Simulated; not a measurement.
Single-point calculation, with input and output: Hf$_{3}$N$_{2}$

System: Hf$_{3}$N$_{2}$ (R3m, 5 atoms in the cell).
Method: DFT PBEsol, scalar-relativistic, plane waves, PAW, PAW set soft_1, no spin polarisation.

The structure derives from a Materials Project entry. Figures and captions count atoms from 1; the log counts them from 0 in places.

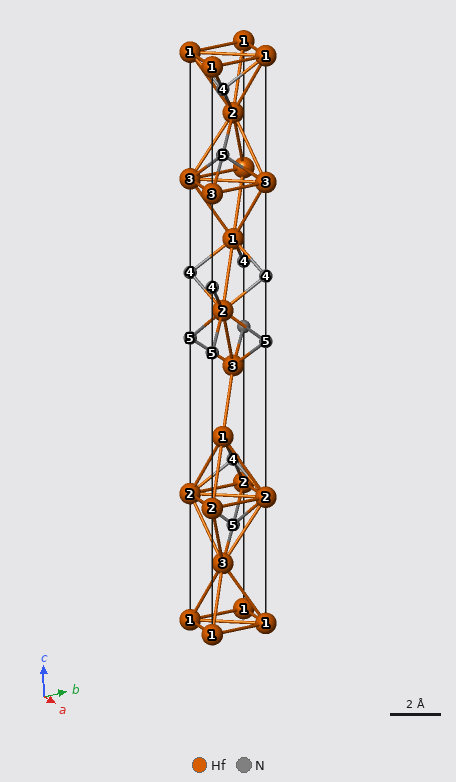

Fig. 1: The input geometry (ball-and-stick view of the cell 3 times as large as that of the calculation, set on its symmetry axes, seen slightly off an axis; atoms are numbered from 1 in the order of the input).

Input file
```yaml
crystal:
  lattice:
    - [1.5822243795, 0.9134976715, 7.8605326863]
    - [-1.5822243795, 0.9134976715, 7.8605326863]
    - [0.0, -1.8269953429, 7.8605326863]
  atoms:
    - { symbol: Hf, position: [0.9993116618, 0.9993116618, 0.9993116618] }
    - { symbol: Hf, position: [0.7770078125, 0.7770078125, 0.7770078125] }
    - { symbol: Hf, position: [0.2225370448, 0.2225370448, 0.2225370448] }
    - { symbol: "N", position: [0.3873800824, 0.3873800824, 0.3873800824] }
    - { symbol: "N", position: [0.5026633984, 0.5026633984, 0.5026633984] }
basis:
  ecutwfc: 520.0
kpoints:
  mp_grid: { grid: [15, 15, 15] }
hamiltonian:
  xc: pbesol
  pseudopotentials: { kind: paw, paw: { folder: soft_1 } }
scf:
  occupations: { method: gaussian, width: 0.15 }
output:
  forces: true
  stress: true
  eigenvalues: true
  write_density: true
  write_potential: true
  elf: true
  volumetric_format: npy
```

Launch command:
```bash
dft run input.yaml --threads 4 --pin off --max-ram 8192MiB --backend cpu --events-out ev --progress --plain --runs-dir out
```

What the program printed
```
Warning: [file] the record states the generating functional pbe (its physics header spells it `PBE`), which answers neither for hamiltonian.xc's functional nor for the pbesol family's — results may be inconsistent (PPs are generated against a specific XC)
Warning: [file] the record states the generating functional pbe (its physics header spells it `PBE`), which answers neither for hamiltonian.xc's functional nor for the pbesol family's — results may be inconsistent (PPs are generated against a specific XC)
basis.fft_grid_basis auto: the FFT boxes are laid along the combinations [[1, -1, 0], [0, 1, 0], [0, -1, 1]] of the cell's own vectors, 3.164, 8.070 and 3.164 Å long. The dense box has 24×64×24 points. Along the cell's own vectors, as sized, it would have 64×64×64, 7.11 times as many. Of the 6 symmetry operations that the crystal satisfies within crystal.symmetry.tolerance (time reversal apart; of a slab, those that keep its plane) the dense box along the cell's own vectors carries 6, and the one as laid loses 4 of those. basis.fft_grid_basis: typed keeps the cell's own vectors: state it where this run's energies or levels are differenced outside the engine with another run's, or held beside a run that keeps those vectors. Those combinations have planes normal to reciprocal vector 3, as the cell's own vectors have. Each planar average written beside output.write_density, output.write_potential has a row for each plane of the box: 24. The volumetric files lie along those combinations, not along the cell's own vectors: a cube or XSF file states them, and fields.json those of NumPy files.
Engine: dft, x86_64-unknown-linux-gnu
Pseudopotentials: kind: paw
Pseudopotential: Hf, paw, valence charge 26, recommended cutoff 420 eV (normal), [file]
Pseudopotential: N, paw, valence charge 5, recommended cutoff 420 eV (normal), [file]
Functional definition: PBEsol
  exchange = pbesol_x
  correlation = pbesol_c
Crystal: 5 atoms, lattice volume = 68.168 Å³
Basis set: ecut = 520 eV, 1805 PW (Γ), FFT grids on a1−a2, a2, −a2+a3, exchange–correlation on 48×128×48 points (8 copies of the dense FFT grid, shifted against one another)
Bands: 53, of which v1, the nominal top of the filled ones, is band 44 counted from 1 (43 counted from 0)
Symmetry: 6 space group operations
Space group: R3m (ITA 160), of the structure as read, at distance tolerance 4.1e-5 Å
k-points: 344 of 3375 (time reversal used)
Non-local potential: Hf, projectors of the file, l = 0: 3, l = 1: 2, l = 2: 2, l = 3: 3
Non-local potential: N, projectors of the file, l = 0: 2, l = 1: 2, l = 2: 1
PAW form: soft (Blöchl's): semilocal exchange-correlation on the pseudo side does not see the compensation charge
PAW frozen core: Hf, regenerated for the run's functional, and the local potential with it (the file was generated under x = pbe(κ = 0.804, μ = 0.2195149727645171), c = pbe(β = 0.06672455060314922))
PAW frozen core: N, regenerated for the run's functional, and the local potential with it (the file was generated under x = pbe(κ = 0.804, μ = 0.2195149727645171), c = pbe(β = 0.06672455060314922))
PAW one-centre angular grid: Hf, 590 points (default); XC on 64 Gauss nodes
PAW one-centre angular grid: N, 110 points (default); XC on 64 Gauss nodes
Initial density: superposition of atomic densities (chi_scale 0.1, normalization cell, long waves kept (reshape's long-wave potential 0.93 eV rms))
Initial wavefunctions: pseudopotential atomic-orbital guess
Functional: x = pbesol(κ = 0.804, μ = 0.12345679012345678), c = pbesol(β = 0.046)
SCF iter   1: F=—  HF=-47565.671442 eV  |F-HF|=—  |Δ(HF+E_count)|=         —  Δρ=8.61e-2  dr2=4.21e1  ethr=3.10e-3  ⟨swp⟩=5.3  Hψ=55313  notcnv=0  defer=16
preconditioner: auto → Kerker (q_TF=auto, 2.847 Å⁻¹)  [metal: Δε(μ)=0.005 eV  Ē_g=17.507 eV  σ=0.150 eV  W_gap=0.02  n_scr=30 (ndim 8)  ℏωp=40.7 eV  f_vac=0.000  D(μ)=1.39/eV (n_scr^D=4)]
SCF iter   2: F=—  HF=-47563.125505 eV  |F-HF|=—  |Δ(HF+E_count)|=    2.55e0  Δρ=5.17e-2  dr2=1.98e1  ethr=3.10e-3  ⟨swp⟩=2.8  Hψ=25394  notcnv=0  defer=1239
SCF iter   3: F=—  HF=-47561.369918 eV  |F-HF|=—  |Δ(HF+E_count)|=    1.76e0  Δρ=3.01e-2  dr2=1.81e0  ethr=3.10e-3  ⟨swp⟩=3.4  Hψ=39330  notcnv=0  defer=1047
SCF iter   4: F=—  HF=-47560.845405 eV  |F-HF|=—  |Δ(HF+E_count)|=   5.25e-1  Δρ=1.61e-2  dr2=3.12e-1  ethr=2.05e-3  ⟨swp⟩=3.1  Hψ=35168  notcnv=0  defer=957
SCF iter   5: F=—  HF=-47560.815923 eV  |F-HF|=—  |Δ(HF+E_count)|=   2.95e-2  Δρ=7.22e-3  dr2=1.28e-1  ethr=3.55e-4  ⟨swp⟩=2.8  Hψ=31604  notcnv=0  defer=945
SCF iter   6: F=—  HF=-47560.787455 eV  |F-HF|=—  |Δ(HF+E_count)|=   2.85e-2  Δρ=3.17e-3  dr2=4.92e-2  ethr=1.46e-4  ⟨swp⟩=2.0  Hψ=27010  notcnv=0  defer=945
SCF iter   7: F=—  HF=-47560.781433 eV  |F-HF|=—  |Δ(HF+E_count)|=   6.02e-3  Δρ=1.13e-3  dr2=1.61e-3  ethr=5.60e-5  ⟨swp⟩=2.0  Hψ=19408  notcnv=0  defer=939
SCF iter   8: F=—  HF=-47560.781437 eV  |F-HF|=—  |Δ(HF+E_count)|=   3.87e-6  Δρ=7.34e-4  dr2=6.39e-4  ethr=1.82e-6  ⟨swp⟩=2.0  Hψ=33743  notcnv=0  defer=918
SCF iter   9: F=—  HF=-47560.781118 eV  |F-HF|=—  |Δ(HF+E_count)|=   3.18e-4  Δρ=3.25e-4  dr2=1.84e-4  ethr=7.26e-7  ⟨swp⟩=2.0  Hψ=32446  notcnv=0  defer=918
SCF iter  10: F=—  HF=-47560.781100 eV  |F-HF|=—  |Δ(HF+E_count)|=   1.80e-5  Δρ=1.10e-4  dr2=3.39e-5  ethr=2.09e-7  ⟨swp⟩=2.0  Hψ=32443  notcnv=0  defer=918
SCF iter  11: F=—  HF=-47560.781108 eV  |F-HF|=—  |Δ(HF+E_count)|=   7.79e-6  Δρ=4.87e-5  dr2=5.20e-6  ethr=3.85e-8  ⟨swp⟩=2.0  Hψ=20769  notcnv=0  defer=918
SCF iter  12: F=—  HF=-47560.781108 eV  |F-HF|=—  |Δ(HF+E_count)|=   4.18e-7  Δρ=2.33e-5  dr2=6.01e-7  ethr=5.90e-9  ⟨swp⟩=2.1  Hψ=30258  notcnv=0  defer=918
SCF iter  13: F=-47560.781108 eV  HF=-47560.781108 eV  |F-HF|=7.17e-8  |Δ(HF+E_count)|=   2.00e-7  Δρ=8.64e-6  dr2=4.67e-8  ethr=1.14e-10  ⟨swp⟩=15.1  Hψ=149947  notcnv=0
SCF 1 converged in 13 iterations: F = -47560.781108 eV  dr2 = 4.67e-8
  greatest PAW one-centre occupation: 0.998 electrons in one spin orbital (limit 2), on the Hf atom at site 2 (counted from 0), in its partial waves of l = 0
```

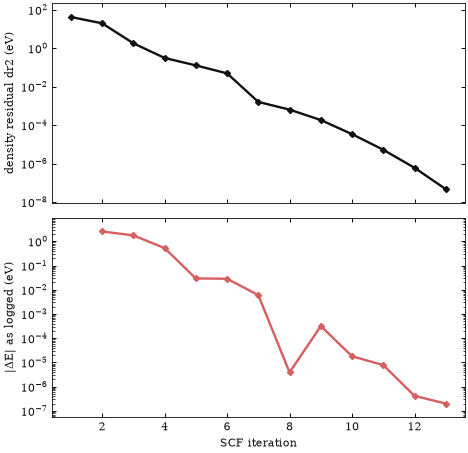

Fig. 2: Convergence of the self-consistent field: density residual dr2 and size of the energy change against the SCF iteration. The residual falls at every step.

```
SCF converged after 13 iterations
Free energy (F): -47560.781108 eV
Harris-Foulkes:  -47560.781108 eV  (|F-HF|=7.17e-8)
Internal energy: -47560.747313 eV  (E = F + TS)
E sigma→0 (E₀):  -47560.764210 eV
Entropy (-TS):   -0.033795 eV (-6.759 meV/atom)
Fermi energy:    20.249758 eV
--- Per-component energies (eV) ---
  E_band       = 233.936899
  E_kinetic    = 1486.333419
  E_local      = -18343.930993  (includes V_loc(G=0)·N_el)
  E_nonlocal   = 272.309595
  E_hartree    = 8984.877934
  E_xc         = -914.026262
  E_vxc        = -917.337170  (∫ρ·V_xc dr)
  E_paw        = -22978.658124  (= ΣΔE_a)
  E_vpaw       = -233.193504  (= ΣTr[D̂ρ^β])
  E_aug_tail   = 0.000169  (compensation charges beyond the density's cutoff)
  E_ewald      = -16071.462418
  E_core_change = 3.809366  (= ΣΔE_core)
  E_smearing   = -0.033795  (= −TS)
  E_closure    = 0.000000  (closes the sum)
  Σ components = -47560.781108   (vs F -47560.781108, Δ=0.00e0)
--- Forces (eV/Å), atoms counted from 1 ---
  atom   1  Hf    -0.00000000     0.00000000     0.00942993
  atom   2  Hf     0.00000000     0.00000000     0.00510586
  atom   3  Hf    -0.00000000    -0.00000000    -0.00696423
  atom   4  N      0.00000000    -0.00000000    -0.00895921
  atom   5  N      0.00000000     0.00000000     0.00137666
  max |Σ_I F_I| component: 1.10e-5 eV/Å
--- Stress (GPa, compression-positive) ---
        0.009217       0.000000       0.000000
        0.000000       0.009217      -0.000000
        0.000000      -0.000000      -0.036091
  P = ⅓ Tr σ = -0.0059 GPa (-0.059 kbar)
--- Band table (eV; the first three rows and the last of 344) ---
  k-point 0: bands = ["-41.9496", "-41.4644", "-41.4342", "-10.9996", "-10.4608", "-10.3564", "-10.3564", "-9.9285", "-9.8633", "-9.8633", "-9.8099", "-9.8099", "3.7849", "5.2434", "8.1192", "8.1231", "8.1231", "8.1478", "8.1714", "8.1714", "8.2167", "8.5981", "8.6188", "8.6261", "8.6261", "8.6328", "8.6328", "8.6510", "8.6636", "8.6692", "8.6692", "8.6862", "8.6862", "8.6963", "8.7138", "12.3258", "15.1481", "15.6023", "15.6023", "16.1203", "16.1203", "17.1459", "20.5240", "21.3360", "21.3360", "21.5525", "22.2812", "22.2812", "22.6966", "22.8614", "22.8614", "23.0848", "24.4074"]
  k-point 1: bands = ["-41.9476", "-41.4623", "-41.4325", "-10.9909", "-10.4743", "-10.3675", "-10.3642", "-9.9399", "-9.8842", "-9.8713", "-9.8429", "-9.8155", "3.8492", "5.2432", "8.1220", "8.1244", "8.1251", "8.1502", "8.1698", "8.1709", "8.2133", "8.6009", "8.6206", "8.6257", "8.6275", "8.6334", "8.6344", "8.6524", "8.6649", "8.6680", "8.6684", "8.6852", "8.6859", "8.6934", "8.7108", "12.4439", "15.1660", "15.3316", "15.6405", "16.0502", "16.0858", "17.3266", "20.5209", "20.9255", "21.3260", "21.4501", "22.0497", "22.1208", "22.9163", "23.1289", "23.2266", "23.3489", "24.3641"]
  k-point 2: bands = ["-41.9419", "-41.4563", "-41.4279", "-10.9664", "-10.5472", "-10.3861", "-10.3637", "-10.0020", "-9.9352", "-9.9118", "-9.8939", "-9.8316", "4.0276", "5.2394", "8.1277", "8.1301", "8.1307", "8.1571", "8.1663", "8.1694", "8.2040", "8.6085", "8.6240", "8.6275", "8.6316", "8.6354", "8.6387", "8.6549", "8.6629", "8.6664", "8.6711", "8.6820", "8.6831", "8.6880", "8.7028", "12.7699", "14.7780", "15.2108", "15.7420", "15.8889", "15.9850", "17.5908", "19.9520", "20.6174", "21.2482", "21.7454", "21.7684", "22.1035", "22.6983", "23.6619", "23.8590", "23.9259", "24.3181"]
  k-point 343: bands = ["-41.9475", "-41.4632", "-41.4317", "-11.0459", "-10.3981", "-10.3644", "-10.2534", "-10.0786", "-9.8849", "-9.8693", "-9.8410", "-9.8173", "3.9252", "5.1430", "8.1240", "8.1249", "8.1251", "8.1474", "8.1698", "8.1709", "8.2133", "8.6030", "8.6223", "8.6250", "8.6267", "8.6275", "8.6352", "8.6356", "8.6657", "8.6667", "8.6838", "8.6872", "8.6888", "8.6935", "8.7107", "12.7030", "14.5122", "15.4003", "15.6132", "16.0907", "16.1161", "18.3679", "19.3689", "20.6516", "21.3412", "21.8958", "22.2085", "22.4220", "22.6893", "22.8909", "23.3741", "23.5831", "23.9013"]
```

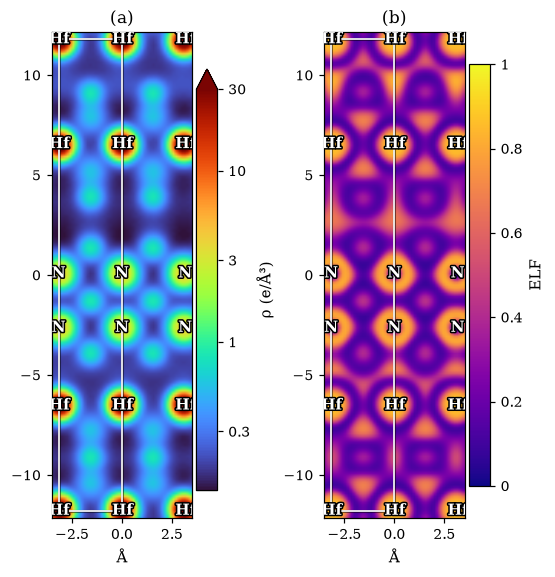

Fig. 3: (a) valence electron density; (b) ELF on the (010) plane of the conventional cell. The section cuts through Hf and N sites. Hf–Hf (3.16 Å): ρ is about 0.19 e/Å³ halfway; the ELF is about 0.20 at the midpoint; no shared electron pair. Away from the nuclei the density in this plane falls to 0.14 e/Å³ at its lowest.  The strong features right at Hf lie inside the PAW spheres (semicore, d or f shells) and say nothing about bonding. In a PAW calculation such maps are meaningful between the atoms, not at the nuclei.

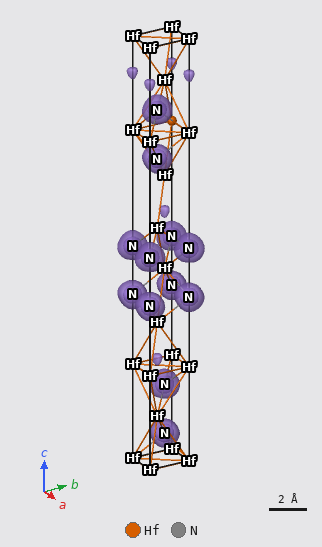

Fig. 4: Isosurface of the electron localisation function at 0.75 (purple), seen slightly off an axis. Only the valence region is drawn (cores and ρ < 0.01 e/Å³ removed). Sticks mark near contacts. The outline is the cell set on symmetry axes. Along the contacts the grid gives the following. Hf–N (2.22 Å): the ELF peaks at about 0.80 in the valence shell of N, 0.6 Å from its nucleus, and drops to about 0.20 between the two atoms (a polar contact without a shared pair, in a metal). Hf–Hf (3.16 Å): the ELF is about 0.20 at the midpoint; no localised pair between them.

Key numbers

| quantity | value |
| --- | --- |
| outcome | converged |
| space group (tolerance 0.01 Å) | R3m (160) |
| electrons treated | 88 |
| free energy | −47560.7811 eV |
| Fermi energy | 20.250 eV |
| gap on the k-point mesh | none (metallic) |
| pressure | −0.01 GPa |
| largest force (length of the vector) | 0.009 eV/Å |
| hardware | 4 threads of AMD EPYC (Zen 5), 32 GiB of memory available, shared host |
| wall time | 20 s (CPU time 80 s) |
| peak memory | 1.3 GiB |

The program warns: the PAW datasets were made with another functional. Spin–orbit coupling is left out, which matters for Hf.
